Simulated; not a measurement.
**Ti: energy over volume and magnetic moment**

How does the energy of Ti (Im-3m, No. 229; 1 atom in the cell) change over two coordinates at once? A grid of runs gives the map.

This is Ti in the bcc structure; at room conditions it is hcp.

Method: DFT PBE, scalar-relativistic, plane waves, PAW.

56 further runs of the same task are left out: 56 set aside as unsound or not needed.

## 1. The structure to begin with

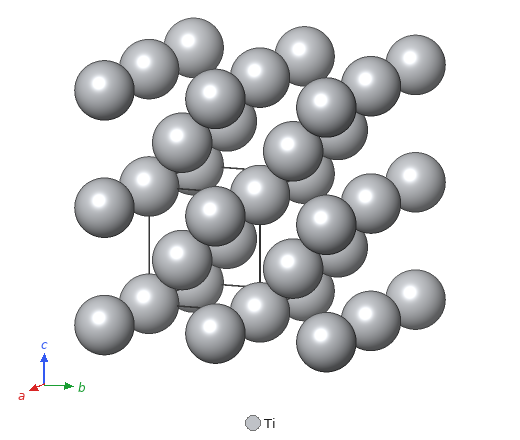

The starting structure, seen slightly off an axis (titanium light grey). 2×2×2 cells are drawn. Atoms on the faces are drawn again on the opposite ones. The cell drawn here is the conventional one.

Coordinates:

```cif
data_structure
_symmetry_space_group_name_H-M 'P 1'
_symmetry_Int_Tables_number 1
_cell_length_a 2.8423
_cell_length_b 2.8423
_cell_length_c 2.8423
_cell_angle_alpha 109.471
_cell_angle_beta 109.471
_cell_angle_gamma 109.471
_cell_volume 17.68
loop_
_atom_site_label
_atom_site_type_symbol
_atom_site_fract_x
_atom_site_fract_y
_atom_site_fract_z
_atom_site_occupancy
Ti1 Ti 0.00000 0.00000 0.00000 1
```

Source of the structure: the Crystallography Open Database.

## 2. Probe: one point at the start

input.yaml reads:

```yaml
crystal:
  lattice:
    - [-1.641, 1.641, 1.641]
    - [1.641, -1.641, 1.641]
    - [1.641, 1.641, -1.641]
  atoms:
    - { symbol: Ti, position: [0.0, 0.0, 0.0] }
basis:
  ecutwfc: 520.0
kpoints:
  mp_grid: { grid: [8, 8, 8] }
hamiltonian:
  xc: pbe
scf:
  occupations: { method: gaussian, width: 0.1 }
output:
  forces: true
  stress: true
  eigenvalues: true
```

The run is started by

```bash
$ dft run input.yaml --threads 1 --pin off --max-ram 2048MiB --backend cpu --events-out ev --progress --plain --runs-dir out
```

Output, cut to the lines that bear on the results:

```text
[...]
SCF converged after 6 iterations
Free energy (F): -2499.560890 eV
[...]
E sigma→0 (E₀):  -2499.554949 eV
Entropy (-TS):   -0.011881 eV (-11.881 meV/atom)
Fermi energy:    12.859453 eV
[...]
--- Forces (eV/Å), atoms counted from 1 ---
  atom   1  Ti     0.00000000    -0.00000000    -0.00000000
[...]
--- Stress (GPa, compression-positive) ---
       -2.694130      -0.000000      -0.000000
        0.000000      -2.694130       0.000000
       -0.000000       0.000000      -2.694130
  P = ⅓ Tr σ = -2.6941 GPa (-26.941 kbar)
--- Band table (eV; the first three rows and the last of 29) ---
  k-point 0: bands = ["-43.6582", "-19.5489", "-19.5489", "-19.5489", "6.9620", "13.8384", "13.8384", "13.8384", "15.5630", "15.5630"]
[...]
```

It took 1.4 s on 1 thread of AMD EPYC 9R14 (Zen 4), shared host; peak memory 0.33 GiB.

From the probe: pressure -2.7 GPa, largest force 0.00 eV/Å, gap on this mesh none (metal). By this gap the next run takes a mesh of 18×18×18.

## 3. The relaxation

Changes to input.yaml since step 2:

```diff
@@ -10,3 +10,3 @@
 kpoints:
-  mp_grid: { grid: [8, 8, 8] }
+  mp_grid: { grid: [18, 18, 18] }
 hamiltonian:
@@ -19 +19,6 @@
   eigenvalues: true
+relax:
+  adjacent_minimum: "off"
+  f_tol: 0.005
+  max_steps: 80
+  cell: { stress_tol: 0.05 }
```

The run is started by

```bash
$ dft run input.yaml --threads 1 --pin off --max-ram 2048MiB --backend cpu --events-out ev --progress --plain --runs-dir out
```

Output:

```text
Warning: RAYON_NUM_THREADS=1 ignored (pool sized by the plan → 1); use --threads N
Engine: dft, x86_64-unknown-linux-gnu
Pseudopotentials: kind: paw
Pseudopotential: Ti, paw, valence charge 12, recommended cutoff 420 eV (normal), Ti.paw
Functional definition: PBE
  parameter kappa = 0.804
  parameter beta = 0.06672455060314922
  exchange = pbe_x(kappa = kappa, mu = beta*pi^2/3)
  correlation = pbe_c(beta = beta)
Crystal: 1 atoms, lattice volume = 17.676 Å³
Basis set: ecut = 520 eV, 459 PW (Γ), exchange–correlation on 48×48×48 points (8 copies of the dense FFT grid, shifted against one another)
Bands: 10, of which v1, the nominal top of the filled ones, is band 6 counted from 1 (5 counted from 0)
Symmetry: 48 space group operations
Space group: Im-3m (ITA 229), of the structure as read, at distance tolerance 2.6e-5 Å
k-points: 195 of 5832
Non-local potential: Ti, projectors of the file, l = 0: 3, l = 1: 2, l = 2: 3, l = 3: 1
PAW form: soft (Blöchl's): semilocal exchange-correlation on the pseudo side does not see the compensation charge
PAW one-centre angular grid: Ti, 590 points (default); XC on 64 Gauss nodes
Initial density: superposition of atomic densities (neutral atoms: chi_scale 0, normalization atom), corrected by the library's trained network
Initial wavefunctions: pseudopotential atomic-orbital guess
Functional: x = pbe(κ = 0.804, μ = 0.2195149727645171), c = pbe(β = 0.06672455060314922)
SCF iter   1: F=—  HF=-2499.559360 eV  |F-HF|=—  |Δ(HF+E_count)|=         —  Δρ=2.14e-3  dr2=6.93e-4  ethr=1.77e-3  ⟨swp⟩=4.6  Hψ=10494  notcnv=0
preconditioner: auto → none  [metal: Δε(μ)=0.003 eV  Ē_g=4.043 eV  σ=0.100 eV  W_gap=0.02  n_scr=0 (ndim 8)  ℏωp=17.7 eV  f_vac=0.000  D(μ)=2.27/eV (n_scr^D=42)]
SCF iter   2: F=—  HF=-2499.559109 eV  |F-HF|=—  |Δ(HF+E_count)|=   2.51e-4  Δρ=1.09e-3  dr2=8.69e-5  ethr=5.77e-6  ⟨swp⟩=1.7  Hψ=4179  notcnv=0
SCF iter   3: F=—  HF=-2499.559105 eV  |F-HF|=—  |Δ(HF+E_count)|=   3.97e-6  Δρ=4.71e-4  dr2=1.18e-5  ethr=7.24e-7  ⟨swp⟩=2.1  Hψ=2862  notcnv=0
SCF iter   4: F=—  HF=-2499.559120 eV  |F-HF|=—  |Δ(HF+E_count)|=   1.49e-5  Δρ=1.13e-4  dr2=6.38e-7  ethr=9.79e-8  ⟨swp⟩=2.1  Hψ=2364  notcnv=0
iter 5 did not close the SCF: its close was put off for the readings that it lacked (scf_convergence_deferred on its scf_iter line)
SCF iter   5: F=-2499.559121 eV  HF=-2499.559121 eV  |F-HF|=9.71e-9  |Δ(HF+E_count)|=   1.13e-6  Δρ=1.01e-5  dr2=3.99e-9  ethr=5.31e-9  ⟨swp⟩=2.0  Hψ=2361  notcnv=0
SCF iter   6: F=-2499.559121 eV  HF=-2499.559121 eV  |F-HF|=3.27e-11  |Δ(HF+E_count)|=   1.13e-8  Δρ=9.01e-7  dr2=7.28e-11  ethr=3.33e-11  ⟨swp⟩=2.2  Hψ=6070  notcnv=0
SCF 1 converged in 6 iterations: F = -2499.559121 eV  dr2 = 7.28e-11
relax step   1: F+E_penalty+E_count = -2499.55912084 eV  Δ(F+E_penalty+E_count) = +0.000e0 eV  max|allowed force component| = 0.000e0 eV/Å  Δτ_max = 0.0000 Å  P = -2.494 GPa  Ω = 17.676 Å³  (6 SCF iters, dr2 threshold 1.00e-7 eV, accepted)
Crystal: 1 atoms, lattice volume = 16.878 Å³
Initial density: handed on by an earlier stage of this run
Initial wavefunctions: those handed on with the density
iter 1 solved again at ethr=1.95e-6 eV; its pass at ethr=3.10e-3 eV (dr2=2.34e-4 eV) is discarded
SCF iter   1: F=—  HF=-2499.559766 eV  |F-HF|=—  |Δ(HF+E_count)|=         —  Δρ=1.10e-3  dr2=2.32e-4  ethr=1.95e-6  ⟨swp⟩=2.0  Hψ=13336  notcnv=0
preconditioner: auto → none  [metal: Δε(μ)=0.010 eV  Ē_g=4.256 eV  σ=0.100 eV  W_gap=0.05  n_scr=0 (ndim 8)  ℏωp=18.1 eV  f_vac=0.000  D(μ)=2.19/eV (n_scr^D=42)]
SCF iter   2: F=—  HF=-2499.559761 eV  |F-HF|=—  |Δ(HF+E_count)|=   5.19e-6  Δρ=6.55e-4  dr2=4.14e-5  ethr=1.94e-6  ⟨swp⟩=2.2  Hψ=2899  notcnv=0
SCF iter   3: F=—  HF=-2499.559770 eV  |F-HF|=—  |Δ(HF+E_count)|=   9.32e-6  Δρ=1.92e-4  dr2=2.24e-6  ethr=3.45e-7  ⟨swp⟩=2.8  Hψ=3184  notcnv=0
SCF iter   4: F=-2499.559782 eV  HF=-2499.559782 eV  |F-HF|=2.36e-8  |Δ(HF+E_count)|=   1.20e-5  Δρ=2.26e-5  dr2=8.36e-8  ethr=8.33e-10  ⟨swp⟩=3.1  Hψ=7886  notcnv=0
SCF 2 converged in 4 iterations: F = -2499.559782 eV  dr2 = 8.36e-8
relax step   2: F+E_penalty+E_count = -2499.55978195 eV  Δ(F+E_penalty+E_count) = -6.611e-4 eV  max|allowed force component| = 0.000e0 eV/Å  Δτ_max = 0.0000 Å  P = +2.429 GPa  Ω = 16.878 Å³  energy of the carried Pulay correction = +8.690e-5 eV  (4 SCF iters, dr2 threshold 1.00e-7 eV, accepted)
Crystal: 1 atoms, lattice volume = 17.262 Å³
iter 1 solved again at ethr=3.80e-7 eV; its pass at ethr=3.10e-3 eV (dr2=4.56e-5 eV) is discarded
SCF iter   1: F=—  HF=-2499.562524 eV  |F-HF|=—  |Δ(HF+E_count)|=         —  Δρ=5.25e-4  dr2=5.45e-5  ethr=3.80e-7  ⟨swp⟩=2.0  Hψ=13384  notcnv=0
preconditioner: auto → none  [metal: Δε(μ)=0.013 eV  Ē_g=4.148 eV  σ=0.100 eV  W_gap=0.07  n_scr=0 (ndim 8)  ℏωp=17.9 eV  f_vac=0.000  D(μ)=2.23/eV (n_scr^D=42)]
SCF iter   2: F=—  HF=-2499.562522 eV  |F-HF|=—  |Δ(HF+E_count)|=   1.61e-6  Δρ=3.21e-4  dr2=1.03e-5  ethr=3.80e-7  ⟨swp⟩=2.1  Hψ=2845  notcnv=0
SCF iter   3: F=—  HF=-2499.562524 eV  |F-HF|=—  |Δ(HF+E_count)|=   1.80e-6  Δρ=9.32e-5  dr2=5.47e-7  ethr=8.56e-8  ⟨swp⟩=2.8  Hψ=3191  notcnv=0
SCF iter   4: F=-2499.562527 eV  HF=-2499.562527 eV  |F-HF|=3.63e-9  |Δ(HF+E_count)|=   2.81e-6  Δρ=1.13e-5  dr2=2.10e-8  ethr=8.33e-10  ⟨swp⟩=5.2  Hψ=8650  notcnv=0
SCF 3 converged in 4 iterations: F = -2499.562527 eV  dr2 = 2.10e-8
relax step   3: F+E_penalty+E_count = -2499.56252703 eV  Δ(F+E_penalty+E_count) = -2.745e-3 eV  max|allowed force component| = 0.000e0 eV/Å  Δτ_max = 0.0000 Å  P = -0.068 GPa  Ω = 17.262 Å³  energy of the carried Pulay correction = +4.453e-5 eV  (4 SCF iters, dr2 threshold 1.00e-7 eV, accepted)
Crystal: 1 atoms, lattice volume = 17.251 Å³
iter 1 solved again at ethr=8.39e-10 eV; its pass at ethr=3.10e-3 eV (dr2=1.01e-7 eV) is discarded
SCF iter   1: F=—  HF=-2499.562531 eV  |F-HF|=—  |Δ(HF+E_count)|=         —  Δρ=2.50e-5  dr2=1.25e-7  ethr=8.39e-10  ⟨swp⟩=2.1  Hψ=12740  notcnv=0
preconditioner: auto → none  [metal: Δε(μ)=0.014 eV  Ē_g=4.155 eV  σ=0.100 eV  W_gap=0.08  n_scr=0 (ndim 8)  ℏωp=17.9 eV  f_vac=0.000  D(μ)=2.22/eV (n_scr^D=42)]
SCF iter   2: F=-2499.562531 eV  HF=-2499.562531 eV  |F-HF|=1.17e-8  |Δ(HF+E_count)|=   9.11e-7  Δρ=1.06e-5  dr2=1.07e-8  ethr=9.51e-11  ⟨swp⟩=2.8  Hψ=7532  notcnv=0
SCF 4 converged in 2 iterations: F = -2499.562531 eV  dr2 = 1.07e-8
relax step   4: F+E_penalty+E_count = -2499.56253053 eV  Δ(F+E_penalty+E_count) = -3.496e-6 eV  max|allowed force component| = 0.000e0 eV/Å  Δτ_max = 0.0000 Å  P = +0.000 GPa  Ω = 17.251 Å³  energy of the carried Pulay correction = +4.572e-5 eV  (2 SCF iters, dr2 threshold 1.14e-8 eV, accepted)
Initial wavefunctions: pseudopotential atomic-orbital guess (no wavefunctions were taken with the density)
iter 1 solved again at ethr=1.19e-8 eV; its pass at ethr=3.10e-3 eV (dr2=1.42e-6 eV) is discarded
SCF iter   1: F=—  HF=-2499.562490 eV  |F-HF|=—  |Δ(HF+E_count)|=         —  Δρ=1.99e-5  dr2=1.52e-8  ethr=1.19e-8  ⟨swp⟩=2.9  Hψ=15469  notcnv=0
SCF iter   2: F=—  HF=-2499.562489 eV  |F-HF|=—  |Δ(HF+E_count)|=   8.74e-7  Δρ=8.88e-6  dr2=3.54e-9  ethr=1.27e-10  ⟨swp⟩=2.0  Hψ=3103  notcnv=0
SCF iter   3: F=—  HF=-2499.562489 eV  |F-HF|=—  |Δ(HF+E_count)|=   1.27e-9  Δρ=4.60e-6  dr2=4.27e-10  ethr=2.95e-11  ⟨swp⟩=1.9  Hψ=2296  notcnv=0
SCF iter   4: F=—  HF=-2499.562489 eV  |F-HF|=—  |Δ(HF+E_count)|=  8.24e-10  Δρ=1.23e-6  dr2=3.70e-11  ethr=3.56e-12  ⟨swp⟩=2.1  Hψ=2979  notcnv=0
SCF iter   5: F=-2499.562489 eV  HF=-2499.562489 eV  |F-HF|=4.55e-13  |Δ(HF+E_count)|=  8.41e-11  Δρ=1.31e-7  dr2=3.84e-13  ethr=1.00e-12  ⟨swp⟩=4.6  Hψ=6495  notcnv=0
SCF 5 converged in 5 iterations: F = -2499.562489 eV  dr2 = 3.84e-13
relax step   5: F+E_penalty+E_count = -2499.56248886 eV  Δ(F+E_penalty+E_count) = +4.167e-5 eV  max|allowed force component| = 0.000e0 eV/Å  Δτ_max = 0.0000 Å  P = -0.002 GPa  Ω = 17.251 Å³  stress off target by 2.42e-3 GPa  SCF on the basis re-selected at this cell (its energy is not comparable with the rows above)  (5 SCF iters)
basis re-selected at this cell: Δ(F+E_penalty+E_count) = +4.167e-5 eV, ΔP = -0.003 GPa vs the last step (what re-selecting the basis moved, of the pressure what is left beyond the Pulay correction that the steps carried, after the strain that the cell walked since its last selection, with what the two solves' SCF thresholds leave and, on support functions, any second-order correction that the steps lacked; it is no measure of the basis error at this ecutwfc). This SCF's stress stands 2.42e-3 GPa from its target on what of the cell is left free (relax.cell.stress_tol is 5.00e-2 GPa) and its largest allowed force component is 0.00e0 eV/Å (relax.f_tol is 5.00e-3 eV/Å): within both
SCF converged after 5 iterations
Free energy (F): -2499.562489 eV
Harris-Foulkes:  -2499.562489 eV  (|F-HF|=4.55e-13)
Internal energy: -2499.551372 eV  (E = F + TS)
E sigma→0 (E₀):  -2499.556931 eV
Entropy (-TS):   -0.011117 eV (-11.117 meV/atom)
Fermi energy:    13.231365 eV
--- Per-component energies (eV) ---
  E_band       = -155.363682
  E_kinetic    = 272.824700
  E_local      = -809.675136  (includes V_loc(G=0)·N_el)
  E_nonlocal   = 8.422520
  E_hartree    = 333.138872
  E_xc         = -97.472203
  E_vxc        = -121.948714  (∫ρ·V_xc dr)
  E_paw        = -1047.811413  (= ΣΔE_a)
  E_vpaw       = -171.264832  (= ΣTr[D̂ρ^β])
  E_aug_tail   = 0.000046  (compensation charges beyond the density's cutoff)
  E_ewald      = -1158.978759
  E_smearing   = -0.011117  (= −TS)
  E_closure    = 0.000000  (closes the sum)
  Σ components = -2499.562489   (vs F -2499.562489, Δ=0.00e0)
--- Forces (eV/Å), atoms counted from 1 ---
  atom   1  Ti     0.00000000    -0.00000000     0.00000000
  max |Σ_I F_I| component: 4.93e-32 eV/Å
--- Stress (GPa, compression-positive) ---
       -0.002419       0.000000       0.000000
        0.000000      -0.002419      -0.000000
        0.000000       0.000000      -0.002419
  P = ⅓ Tr σ = -0.0024 GPa (-0.024 kbar)
--- Band table (eV; the first three rows and the last of 195) ---
  k-point 0: bands = ["-43.2453", "-19.1085", "-19.1085", "-19.1085", "7.2885", "14.2283", "14.2283", "14.2283", "16.0047", "16.0047"]
  k-point 1: bands = ["-43.2412", "-19.1303", "-19.1152", "-19.1087", "7.3949", "14.1791", "14.2152", "14.3060", "15.9462", "16.0075"]
  k-point 2: bands = ["-43.2295", "-19.1925", "-19.1344", "-19.1091", "7.7067", "14.0406", "14.1578", "14.5348", "15.8125", "16.0181"]
  k-point 194: bands = ["-43.0139", "-19.5821", "-19.5821", "-19.5821", "11.1010", "11.1010", "17.1916", "17.1916", "17.1916", "21.6520"]
--- Relaxed structure (4 steps of the walk, 4 accepted, 1 SCFs on fresh bases) ---
  F+E_penalty+E_count = -2499.56248886 eV   max|allowed force component| = 0.000e0 eV/Å   (the final SCF, on the basis selected at the relaxed cell)
  cell:  # Å, volume = 17.2515 Å³
    - [-1.6277538810871373, 1.6277538810871373, 1.6277538810871373]
    - [1.6277538810871373, -1.6277538810871373, 1.6277538810871373]
    - [1.6277538810871373, 1.6277538810871373, -1.6277538810871373]
  atoms:
    - { symbol: Ti, position: [0.0, 0.0, 0.0] }
```

Wall time 7.2 s (1 thread of AMD EPYC 9R14 (Zen 4), shared host); peak memory 0.42 GiB.

Step by step:

| step | E - E(step 1) (eV/cell) | largest force component (eV/Å) | pressure (GPa) | volume (Å³) |
| --- | --- | --- | --- | --- |
| 1 | 0.0000 | 0.0000 | -2.49 | 17.68 |
| 2 | -0.0007 | 0.0000 | 2.43 | 16.88 |
| 3 | -0.0034 | 0.0000 | -0.07 | 17.26 |
| 4 | -0.0034 | 0.0000 | 0.00 | 17.25 |
| 5 | -0.0034 | 0.0000 | 0.00 | 17.25 |

Step 1 is the start. Step 5 repeats the geometry before it on a plane-wave basis chosen anew for that cell, so its energy need not be comparable with the rows above.

Lengths and angles in the start's conventional setting:

|  | before | after | change |
| --- | --- | --- | --- |
| a (Å) | 3.282 | 3.256 | -0.8 % |
| b (Å) | 3.282 | 3.256 | -0.8 % |
| c (Å) | 3.282 | 3.256 | -0.8 % |
| volume (Å³/atom) | 17.68 | 17.25 | -2.4 % |
| shortest distance (Å) | 2.842 | 2.819 | -0.8 % |
| space group (0.01 Å) | Im-3m | Im-3m | same |

Forces and stress were held to the start's 48 operations: a distortion of lower symmetry was not tested.

## 4. A further run, with the input changed

input.yaml reads:

```yaml
crystal:
  lattice:
    - [-1.6277538811, 1.6277538811, 1.6277538811]
    - [1.6277538811, -1.6277538811, 1.6277538811]
    - [1.6277538811, 1.6277538811, -1.6277538811]
  atoms:
    - { symbol: Ti, position: [0.0, 0.0, 0.0] }
basis:
  ecutwfc: 520.0
kpoints:
  mp_grid: { grid: [18, 18, 18] }
hamiltonian:
  xc: pbe
scf:
  occupations: { method: gaussian, width: 0.1 }
  mixing: { algorithm: anderson, beta: 0.001, ndim: 1 }
  max_iter: 60
output:
  forces: true
  eigenvalues: true
  stress: true
```

The run is started by

```bash
$ dft run input.yaml --threads 1 --pin off --max-ram 2048MiB --backend cpu --events-out ev --progress --plain --runs-dir out
```

Output, cut to the lines that bear on the results:

```text
Warning: RAYON_NUM_THREADS=1 ignored (pool sized by the plan → 1); use --threads N
[...]
Pseudopotentials: kind: paw
Pseudopotential: Ti, paw, valence charge 12, recommended cutoff 420 eV (normal), Ti.paw
Functional definition: PBE
[...]
Crystal: 1 atoms, lattice volume = 17.251 Å³
Basis set: ecut = 520 eV, 459 PW (Γ), exchange–correlation on 48×48×48 points (8 copies of the dense FFT grid, shifted against one another)
[...]
Fermi energy:    13.231370 eV
[...]
--- Forces (eV/Å), atoms counted from 1 ---
  atom   1  Ti     0.00000000     0.00000000    -0.00000000
[...]
--- Stress (GPa, compression-positive) ---
       -0.002390       0.000000      -0.000000
        0.000000      -0.002390      -0.000000
        0.000000       0.000000      -0.002390
  P = ⅓ Tr σ = -0.0024 GPa (-0.024 kbar)
--- Band table (eV; the first three rows and the last of 195) ---
  k-point 0: bands = ["-43.2453", "-19.1085", "-19.1085", "-19.1085", "7.2885", "14.2283", "14.2283", "14.2283", "16.0047", "16.0047"]
[...]
```

It took 6.5 s on 1 thread of AMD EPYC 9R14 (Zen 4), shared host; peak memory 0.44 GiB.

## 5. Checking the result

The program finished normally. That alone doesn't make the input a sound one.

In the input, scf.mixing.algorithm is anderson; scf.mixing.beta is 0.001; scf.mixing.ndim is 1. What could go wrong: mixing too weak. The residual crept for many cycles and then fell at once, which so weak a step can't do by itself: the program changed its mixing. Several mixing settings were changed at once, so this run can't tell how much each is to blame.

To undo it: delete scf.mixing.algorithm, scf.mixing.beta and scf.mixing.ndim (the default then holds).

| run | ending | energy change | pressure (GPa) | gap (eV) | force (eV/Å) | cycles | time |
| --- | --- | --- | --- | --- | --- | --- | --- |
| step 3 | converged | 0 | 0.0 | 0.00 | 0.00 | - | 7.2 s |
| altered | converged | 0.0 meV/atom | 0.0 | 0.00 | 0.00 | 35 | 6.5 s |

The changed mixing doesn't alter the result here (within 0.5 meV/atom).

## 6. The zero of the map

input.yaml reads:

```yaml
crystal:
  lattice:
    - [-1.6277538811, 1.6277538811, 1.6277538811]
    - [1.6277538811, -1.6277538811, 1.6277538811]
    - [1.6277538811, 1.6277538811, -1.6277538811]
  atoms:
    - { symbol: Ti, position: [0.0, 0.0, 0.0] }
basis:
  ecutwfc: 520.0
kpoints:
  mp_grid: { grid: [22, 22, 22] }
hamiltonian:
  xc: pbe
scf:
  occupations: { method: gaussian, width: 0.15 }
output:
  forces: true
  stress: true
  eigenvalues: true
```

The run is started by

```bash
$ dft run input.yaml --threads 1 --pin off --max-ram 2048MiB --backend cpu --events-out ev --progress --plain --runs-dir out
```

Output, cut to the lines that bear on the results:

```text
[...]
SCF converged after 6 iterations
Free energy (F): -2499.569453 eV
[...]
E sigma→0 (E₀):  -2499.556557 eV
Entropy (-TS):   -0.025791 eV (-25.791 meV/atom)
Fermi energy:    13.231600 eV
[...]
--- Forces (eV/Å), atoms counted from 1 ---
  atom   1  Ti    -0.00000000    -0.00000000     0.00000000
[...]
--- Stress (GPa, compression-positive) ---
        0.062038      -0.000000       0.000000
       -0.000000       0.062038       0.000000
       -0.000000       0.000000       0.062038
  P = ⅓ Tr σ = 0.0620 GPa (0.620 kbar)
--- Band table (eV; the first three rows and the last of 328) ---
  k-point 0: bands = ["-43.2421", "-19.1055", "-19.1055", "-19.1055", "7.2886", "14.2303", "14.2303", "14.2303", "16.0070", "16.0070"]
[...]
```

Wall time 2.1 s (1 thread of AMD EPYC 9R14 (Zen 4), shared host); peak memory 0.42 GiB.

## 7. Setting up the map

The energy is mapped over volume and a fixed ferromagnetic moment.

- volume per atom: 9 values from 14.15 to 20.36 Å³
- total spin moment of the cell, held fixed: 11 values from 0.0 to 1.0 μB

Nothing else is relaxed (shape and fractional coordinates fixed). Points are written as (first, second).

Of the runs on the grid, 8 are shown in the steps below; the others differ only in the two coordinates.

## 8. Grid point (14.15 Å³, 1.0 μB)

input.yaml reads:

```yaml
crystal:
  lattice:
    - [-1.5235541254, 1.5235541254, 1.5235541254]
    - [1.5235541254, -1.5235541254, 1.5235541254]
    - [1.5235541254, 1.5235541254, -1.5235541254]
  atoms:
    - { symbol: Ti, position: [0.0, 0.0, 0.0], spin: 1.0 }
basis:
  ecutwfc: 520.0
kpoints:
  mp_grid: { grid: [22, 22, 22] }
hamiltonian:
  xc: pbe
scf:
  occupations: { method: gaussian, width: 0.15 }
  lower_state_search: "off"
output:
  forces: true
  stress: true
  eigenvalues: true
  populations: true
magnetization:
  spin_polarized: true
  initial_magnetization: 1.0
  spin_locking: { lock_magnetization: hard }
```

The run is started by

```bash
$ dft run input.yaml --threads 1 --pin off --max-ram 2048MiB --backend cpu --events-out ev --progress --plain --runs-dir out
```

Output, cut to the lines that bear on the results:

```text
Warning: output.stress: scf.convergence.dr2_threshold = 1e-7 eV (the SCF's general default) is looser than the 1e-10 eV advised for a printed stress (1e-10 eV for each atom of the cell: 1). What an SCF threshold leaves in a stress goes as its square root, and in the free energy as the [...]
Warning: RAYON_NUM_THREADS=1 ignored (pool sized by the plan → 1); use --threads N
[...]
Pseudopotentials: kind: paw
Pseudopotential: Ti, paw, valence charge 12, recommended cutoff 420 eV (normal), Ti.paw
Functional definition: PBE
[...]
Crystal: 1 atoms, lattice volume = 14.146 Å³
[...]
--- Forces (eV/Å), atoms counted from 1 ---
  atom   1  Ti    -0.00000000    -0.00000000     0.00000000
[...]
--- Stress (GPa, compression-positive) ---
       33.708145       0.000000      -0.000000
        0.000000      33.708145       0.000000
       -0.000000      -0.000000      33.708145
  P = ⅓ Tr σ = 33.7081 GPa (337.081 kbar)
--- Band table (eV; the first three rows and the last of 656) ---
  k-point 0 ↑: bands = ["-39.7993", "-15.3365", "-15.3365", "-15.3365", "10.0063", "17.3686", "17.3686", "17.3686", "19.8296", "19.8296", "35.1372"]
[...]
--- Löwdin populations: 1 site ---
  site symbol       q [e]    m [muB]
     0     Ti     11.9024     0.9505
  spilling = 0.008132 (of n_electrons = 12.000000)
```

It took 6.7 s on 1 thread of AMD EPYC 9R14 (Zen 4), shared host; peak memory 0.44 GiB.

(Part 1 of 2 ends here.)
